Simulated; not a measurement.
# K₄BeP₂: crystal structure

K₄BeP₂ (space group R3̄m, No. 166), a = 5.509 Å and c = 24.998 Å. Cell and atoms were relaxed with PBEsol.

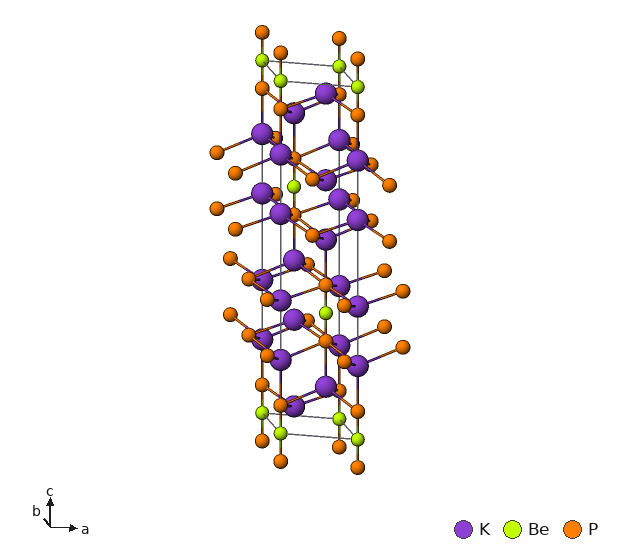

Thin lines mark the conventional cell. Atoms beyond the cell are drawn where they complete the neighbours of those inside.

Of the 12 K atoms in the cell, 6 have three P neighbours, 3.30 Å away, in a flat triangle. The other 6 have four P neighbours, one at 3.23 Å and three at 3.37 Å, at the corners of a tetrahedron. Around each Be lie two P, in a straight line, 1.99 Å away. Each P is bound to one Be and seven K. The bonds link all atoms into one three-dimensional net.

With 3 formula units in a cell of 657.0 Å³ the density is 1.72 g/cm³. The run says nothing on whether this crystal structure is the stable one.

Cost of the run (cell relaxation, PBEsol, K4BeP2, 7 atoms, k-mesh 6×6×6, cutoff 420 eV): 13 s of wall time on 4 threads of Arm Neoverse V1, shared host.
